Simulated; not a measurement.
# Single-point calculation, with input and output: Al

System: Al (2 atoms in the cell).
Method: DFT, r2SCAN, plane waves, PAW, spin-polarised.

The structure derives from an entry of the Crystallography Open Database. Figures and captions count atoms from 1; the log counts them from 0 in places.

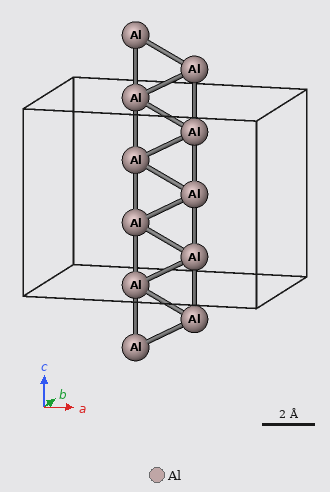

Figure 1. The input geometry (ball-and-stick view of the 3 repeat of the cell, with the vacuum cut short, seen slightly off an axis; bonded neighbours outside the cell are drawn too).

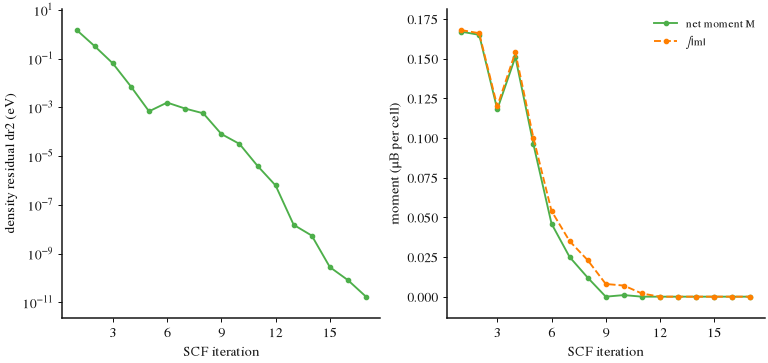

Figure 2. Convergence of the self-consistent field: density residual dr2 and magnetic moment against the SCF iteration. The residual comes down, with one marked jump up, by a factor of about 2.5, at step 6. The net moment goes from 0.2 to 0.0 μB per cell, and ∫|m| falls to zero.

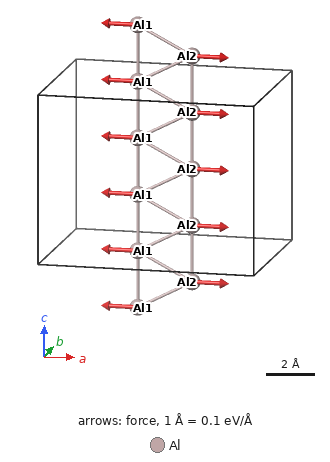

Figure 3. Forces on the atoms as red arrows (ball-and-stick view of the 3 repeat of the cell, with the vacuum cut short, seen slightly off an axis; bonded neighbours outside the cell are drawn too; atoms are numbered from 1 in the order of the input). The largest act on Al1, Al2 (0.16 eV/Å). The geometry is not a stationary point of this energy.

The input that produced these results follows, with the program's output.

## Input
```yaml
crystal:
  lattice:
    - [11.3, 0.0, 0.0]
    - [0.0, 9.3, 0.0]
    - [0.0, 0.0, 2.4472446993]
  atoms:
    - { symbol: Al, position: [0.3956222517, 0.5, 0.0], spin: 0.5 }
    - { symbol: Al, position: [0.6043777483, 0.5, 0.5], spin: 0.5 }
basis:
  ecutwfc: 500
  ecutrho_ratio: 12
kpoints:
  mp_grid: { grid: [1, 1, 24], shift: [0.0, 0.0, 0.5] }
hamiltonian:
  xc: r2scan
scf:
  occupations: { method: gaussian, width: 0.05 }
output:
  forces: true
  eigenvalues: true
  stress: true
magnetization:
  spin_polarized: true
```

Launched with:
```bash
dft run input.yaml --threads 2 --pin off --max-ram 5120MiB --backend cpu --events-out ev --progress --plain --runs-dir out
```

## Log
```
Engine: dft, aarch64-unknown-linux-gnu
Pseudopotentials: kind: paw
Pseudopotential: Al, paw, valence charge 3, recommended cutoff 500 eV (meta_gga), Al.paw
Functional definition: r2SCAN
  parameter k0 = 0.174
  parameter k1 = 0.065
  parameter a1 = 4.9479
  exchange = r2scan_x(k0 = k0, k1 = k1, a1 = a1)
  correlation = r2scan_c
Crystal: 2 atoms, lattice volume = 257.181 Å³
Basis set: ecut = 500 eV, 6573 PW (Γ), exchange–correlation on 576×480×128 points (64 copies of the dense FFT grid, shifted against one another)
Bands: 8, of which v1, the nominal top of the filled ones, is band 3 counted from 1 (2 counted from 0)
Symmetry: 8 space group operations
Space group: Pmma (ITA 51), of the structure as read, at distance tolerance 6.4e-5 Å
Magnetic group: BNS 51.289 (UNI 387), of the structure as read, at distance tolerance 6.4e-5 Å
k-points: 12 of 24
Non-local potential: Al, projectors of the file, l = 0: 2, l = 1: 2, l = 2: 1
PAW form: soft (Blöchl's): semilocal exchange-correlation on the pseudo side does not see the compensation charge
PAW frozen core: Al, regenerated for the run's functional (the file was generated under x = pbe(κ = 0.804, μ = 0.2195149727645171), c = pbe(β = 0.06672455060314922))
PAW one-centre angular grid: Al, 302 points (default); XC on 160 Gauss nodes
Initial density: superposition of atomic densities (neutral atoms: chi_scale 0, normalization atom)
Starting moments: Σ|m| = 1 μB on 2 of 2 sites
Initial wavefunctions: pseudopotential atomic-orbital guess
Functional: x = r2scan, c = r2scan; τ floored in thin density (d = 2e-4 eV/Å³)
SCF iter   1: F=—  HF=-1078.720052 eV  |F-HF|=—  |Δ(HF+E_count)|=         —  Δρ=9.73e-3 (↑7.70e-3 ↓9.73e-3)  dr2=1.50e0  dr2_τ=2.97e-3  dr2_m=3.68e-2  M=0.167 μB ∫|m|=0.168 μB  β_m=0.30  ethr=3.10e-3  ⟨swp⟩=8.6  Hψ=2206  notcnv=0
preconditioner: auto → none  [insulator: Δε(μ)=0.242 eV  Ē_g=6.752 eV  σ=0.050 eV  W_gap=1.00  n_scr=16 (ndim 8)  ℏωp=5.2 eV  f_vac=0.530  D(μ)=0.01/eV (n_scr^D=0)  ε∞_Penn≈1.6]
SCF iter   2: F=—  HF=-1078.450660 eV  |F-HF|=—  |Δ(HF+E_count)|=   2.69e-1  Δρ=5.95e-3 (↑4.82e-3 ↓5.95e-3)  dr2=3.24e-1  dr2_τ=1.96e-4  dr2_m=1.89e-2  M=0.165 μB ∫|m|=0.166 μB  β_m=0.30  ethr=3.10e-3  ⟨swp⟩=3.6  Hψ=585  notcnv=0  defer=18  κ⁻¹=1.0e0(r=1)
SCF iter   3: F=—  HF=-1078.457501 eV  |F-HF|=—  |Δ(HF+E_count)|=   6.84e-3  Δρ=3.27e-3 (↑2.95e-3 ↓3.27e-3)  dr2=6.41e-2  dr2_τ=6.13e-5  dr2_m=1.13e-2  M=0.118 μB ∫|m|=0.120 μB  β_m=0.30  ethr=3.10e-3  ⟨swp⟩=3.4  Hψ=360  notcnv=0  defer=18  κ⁻¹=1.7e-2(r=2)
SCF iter   4: F=—  HF=-1078.476525 eV  |F-HF|=—  |Δ(HF+E_count)|=   1.90e-2  Δρ=1.46e-3 (↑1.46e-3 ↓1.44e-3)  dr2=7.21e-3  dr2_τ=3.43e-6  dr2_m=4.55e-3  M=0.151 μB ∫|m|=0.154 μB  β_m=0.30  ethr=1.07e-3  ⟨swp⟩=2.8  Hψ=418  notcnv=0  defer=18  κ⁻¹=1.3e-3(r=3)
SCF iter   5: F=—  HF=-1078.484142 eV  |F-HF|=—  |Δ(HF+E_count)|=   7.62e-3  Δρ=1.24e-3 (↑1.24e-3 ↓1.18e-3)  dr2=6.95e-4  dr2_τ=4.08e-6  dr2_m=3.33e-3  M=0.096 μB ∫|m|=0.100 μB  β_m=0.30  ethr=1.20e-4  ⟨swp⟩=2.5  Hψ=287  notcnv=0  defer=17  κ⁻¹=2.9e-4(r=4)
SCF iter   6: F=—  HF=-1078.490747 eV  |F-HF|=—  |Δ(HF+E_count)|=   6.61e-3  Δρ=1.07e-3 (↑1.07e-3 ↓1.04e-3)  dr2=1.59e-3  dr2_τ=2.91e-6  dr2_m=2.53e-3  M=0.046 μB ∫|m|=0.054 μB  β_m=0.30  ethr=1.16e-5  ⟨swp⟩=2.5  Hψ=256  notcnv=0  defer=17  κ⁻¹=5.7e-6(r=5)
SCF iter   7: F=—  HF=-1078.495025 eV  |F-HF|=—  |Δ(HF+E_count)|=   4.28e-3  Δρ=8.46e-4 (↑8.13e-4 ↓8.46e-4)  dr2=9.01e-4  dr2_τ=1.10e-6  dr2_m=1.56e-3  M=0.025 μB ∫|m|=0.035 μB  β_m=0.34  ethr=1.16e-5  ⟨swp⟩=2.2  Hψ=234  notcnv=0  defer=17
Mixer restart at iter 7: flushing history
spin-set hold released at iteration 7 (site moments contracting): the magnetisation degrees of freedom join the quasi-Newton model from the next iteration; the mixer history was flushed
SCF iter   8: F=—  HF=-1078.498333 eV  |F-HF|=—  |Δ(HF+E_count)|=   3.31e-3  Δρ=6.30e-4 (↑5.88e-4 ↓6.30e-4)  dr2=5.76e-4  dr2_τ=5.75e-7  dr2_m=8.27e-4  M=0.012 μB ∫|m|=0.023 μB  β_m=0.30  ethr=1.16e-5  ⟨swp⟩=2.2  Hψ=237  notcnv=0  defer=17  κ⁻¹=1.0e0(r=1)
SCF iter   9: F=—  HF=-1078.502052 eV  |F-HF|=—  |Δ(HF+E_count)|=   3.72e-3  Δρ=9.06e-5 (↑9.06e-5 ↓8.70e-5)  dr2=8.15e-5  dr2_τ=2.49e-7  dr2_m=1.41e-5  M=0.000 μB ∫|m|=0.008 μB  β_m=0.54  ethr=9.61e-6  ⟨swp⟩=2.0  Hψ=300  notcnv=0  defer=17  κ⁻¹=1.2e-2(r=2)
SCF iter  10: F=—  HF=-1078.502023 eV  |F-HF|=—  |Δ(HF+E_count)|=   2.88e-5  Δρ=1.04e-4 (↑9.62e-5 ↓1.04e-4)  dr2=3.21e-5  dr2_τ=6.83e-8  dr2_m=2.11e-5  M=0.001 μB ∫|m|=0.007 μB  β_m=1.20  ethr=1.36e-6  ⟨swp⟩=2.1  Hψ=237  notcnv=0  defer=17  κ⁻¹=8.2e-3(r=3)
SCF iter  11: F=—  HF=-1078.502149 eV  |F-HF|=—  |Δ(HF+E_count)|=   1.26e-4  Δρ=2.74e-5 (↑2.24e-5 ↓2.74e-5)  dr2=4.02e-6  dr2_τ=5.36e-9  dr2_m=1.14e-6  M=0.000 μB ∫|m|=0.002 μB  β_m=1.20  ethr=5.35e-7  ⟨swp⟩=2.1  Hψ=251  notcnv=0  defer=17  κ⁻¹=1.0e-3(r=4)
SCF iter  12: F=—  HF=-1078.502160 eV  |F-HF|=—  |Δ(HF+E_count)|=   1.03e-5  Δρ=7.50e-6 (↑6.35e-6 ↓7.50e-6)  dr2=6.31e-7  dr2_τ=6.28e-10  dr2_m=4.58e-8  M=0.000 μB ∫|m|=0.000 μB  β_m=0.30  ethr=6.69e-8  ⟨swp⟩=2.9  Hψ=303  notcnv=0  defer=17  κ⁻¹=2.0e-5(r=5)
SCF iter  13: F=—  HF=-1078.502161 eV  |F-HF|=—  |Δ(HF+E_count)|=   1.15e-6  Δρ=2.83e-6 (↑2.83e-6 ↓2.42e-6)  dr2=1.53e-8  dr2_τ=2.27e-10  dr2_m=1.33e-8  M=0.000 μB ∫|m|=0.000 μB  β_m=0.66  ethr=1.67e-9  ⟨swp⟩=7.7  Hψ=1388  notcnv=0  κ⁻¹=1.5e-6(r=6)
SCF iter  14: F=—  HF=-1078.502161 eV  |F-HF|=—  |Δ(HF+E_count)|=   2.96e-7  Δρ=1.36e-6 (↑1.29e-6 ↓1.36e-6)  dr2=5.54e-9  dr2_τ=1.68e-11  dr2_m=3.51e-9  M=-0.000 μB ∫|m|=0.000 μB  β_m=0.30  ethr=2.55e-10  ⟨swp⟩=5.4  Hψ=928  notcnv=0  κ⁻¹=7.3e-7(r=7)
SCF iter  15: F=—  HF=-1078.502161 eV  |F-HF|=—  |Δ(HF+E_count)|=   5.40e-8  Δρ=4.93e-7 (↑4.93e-7 ↓4.32e-7)  dr2=2.83e-10  dr2_τ=8.00e-12  dr2_m=4.60e-10  M=-0.000 μB ∫|m|=0.000 μB  β_m=1.20  ethr=9.24e-11  ⟨swp⟩=4.3  Hψ=607  notcnv=0  κ⁻¹=2.7e-8(r=8)
SCF iter  16: F=—  HF=-1078.502161 eV  |F-HF|=—  |Δ(HF+E_count)|=   6.76e-9  Δρ=1.70e-7 (↑1.39e-7 ↓1.70e-7)  dr2=8.25e-11  dr2_τ=4.82e-13  dr2_m=4.99e-11  M=0.000 μB ∫|m|=0.000 μB  β_m=1.18  ethr=4.72e-12  ⟨swp⟩=4.1  Hψ=504  notcnv=0  κ⁻¹=6.5e-9(r=8)
SCF iter  17: F=-1078.502161 eV  HF=-1078.502161 eV  |F-HF|=3.18e-11  |Δ(HF+E_count)|=  3.69e-10  Δρ=5.03e-8 (↑3.98e-8 ↓5.03e-8)  dr2=1.73e-11  dr2_τ=2.36e-14  dr2_m=3.47e-12  M=0.000 μB ∫|m|=0.000 μB  ethr=1.37e-12  ⟨swp⟩=2.8  Hψ=370  notcnv=0
SCF 1 converged in 17 iterations: F = -1078.502161 eV  dr2 = 1.73e-11
  greatest PAW one-centre occupation: 0.461 electrons in one spin orbital (limit 2), on the Al atom at site 1 (counted from 0), in its partial waves of l = 0
WARN: the starting moments were not kept: the SCF closed with an absolute magnetisation of 3.8e-6 μB, where they sum to 1 μB in size (2 sites). That is at most 0.1 of that sum. Measured as dr2_m measures the in/out step, that magnetisation stands 1.0e-12 eV from none, at or under the dr2_threshold of 1.0e-7 eV: it is no larger than a step whose dr2_m would equal this threshold. The system may hold no moment; this SCF shows only that its start led to no more than that. To try another start: raise the starting moments (crystal.atoms[].spin, magnetization.per_species, magnetization.initial_magnetization, or on a non-collinear deck that types none of these the spinor_matrix: blocks that start its atoms; where the total moment is fixed, keep their sum and leave initial_magnetization as it is; typed ones take the place of any that the run laid by itself, positive ones on a crystal's lanthanoids without a Hubbard term where scf.initial_density.shell_occupations: [] is typed) or, if the notice of its spin-set hold's release reads "site moments contracting" or "site moments show no strong build", lengthen the hold (scf.mixing.spin_hold: { on: { confirm: 4 } }). Each may lead to a state that holds a moment. A second SCF, from the converged charge density, with the starting moments and any scf.initial_density.shell_occupations laid on it anew, would have followed, and was not run: the deck does not ask for one (magnetization.retry_lost_moments is false, the default). To let it run, set magnetization.retry_lost_moments: true and run the deck again, where that key's refused combinations let it; where memory then withholds it, that run's warning says so.
this state was not tested for a lower state beside it, because the mixer in use, unlike msr1, does not test its closes by its own steps (another_mixer; see scf.mixing.algorithm and scf.lower_state_search)
SCF converged after 17 iterations
Magnetization: 0.0000 μB (3.0000 up, 3.0000 down)
Absolute magnetization: 0.0000 μB (∫|ρ↑−ρ↓|, with the PAW one-centre terms)
Spin contamination: 0.0000 ħ² per cell (⟨S²⟩ above its minimum at these occupations)
Per-site moments (μB) at R_I (Å): [(-2.579376291940437e-7, 1.00948843846125), (-2.579376291923952e-7, 1.00948843846125)]
Free energy (F): -1078.502161 eV
Harris-Foulkes:  -1078.502161 eV  (|F-HF|=3.18e-11)
Internal energy: -1078.502040 eV  (E = F + TS)
E sigma→0 (E₀):  -1078.502101 eV
Entropy (-TS):   -0.000121 eV (-0.060 meV/atom)
Fermi energy:    -2.595268 eV
--- Per-component energies (eV) ---
  E_band       = -38.046663
  E_kinetic    = 41.239411
  E_local      = -263.290669  (includes V_loc(G=0)·N_el)
  E_nonlocal   = 20.693946
  E_hartree    = 112.295791
  E_xc         = -69.373946
  E_vxc        = -56.608666  (∫ρ·V_xc dr)
  E_paw        = -946.568000  (= ΣΔE_a)
  E_vpaw       = -7.142040  (= ΣTr[D̂ρ^β])
  E_aug_tail   = 0.000000  (compensation charges beyond the density's cutoff)
  E_vtau       = 2.469763  (kinetic-family band-sum trace: ∫τ·v_τ [+ j·A + Jᵃ·Aᵃ] dr)
  E_ewald      = 26.621644
  E_core_change = -0.120216  (= ΣΔE_core)
  E_smearing   = -0.000121  (= −TS)
  E_closure    = -0.000000  (closes the sum)
  Σ components = -1078.502161   (vs F -1078.502161, Δ=0.00e0)
--- Forces (eV/Å), atoms counted from 1 ---
  atom   1  Al    -0.16073769     0.00000000     0.00000000
  atom   2  Al     0.16073769     0.00000000     0.00000000
  max |Σ_I F_I| component: 2.78e-17 eV/Å
--- Stress (GPa, compression-positive) ---
        0.204839       0.000000       0.000000
        0.000000       0.024734       0.000000
        0.000000       0.000000      -0.078275
  P = ⅓ Tr σ = 0.0504 GPa (0.504 kbar)
--- Band table (eV; the first three rows and the last of 24) ---
  k-point 0 ↑: bands = ["-11.2588", "-7.8262", "-4.3600", "-3.9860", "-1.6182", "0.7517", "0.8271", "1.6688"]
  k-point 1 ↑: bands = ["-11.1694", "-7.7381", "-4.2714", "-3.8996", "-1.5301", "0.8398", "0.9049", "1.7573"]
  k-point 2 ↑: bands = ["-10.9909", "-7.5625", "-4.0941", "-3.7268", "-1.3541", "1.0153", "1.0557", "1.9343"]
  k-point 11 ↓: bands = ["-5.7016", "-4.8877", "-1.4219", "-0.6324", "1.4758", "1.6989", "2.5199", "2.7142"]
```

## Summary

| quantity | value |
| --- | --- |
| outcome | converged |
| electrons treated | 6 |
| free energy | −1078.5022 eV |
| Fermi energy | −2.595 eV |
| gap on the k-point mesh | none (metallic) |
| net moment of the cell | 0.00 μB |
| integrated absolute moment | 0.00 μB |
| largest force (length of the vector) | 0.161 eV/Å |
| hardware | 2 threads of Arm Neoverse V1, 24 GiB of memory available, shared host |
| wall time | 71 s (CPU time 2.2 min) |
| peak memory | 3.3 GiB |

Settings chosen away from the usual ones: kpoints.mp_grid.shift set to [0.0, 0.0, 0.5]; basis.ecutrho_ratio set to 12. The program warns: some starting moments were not kept; the state was not tested for a lower one.
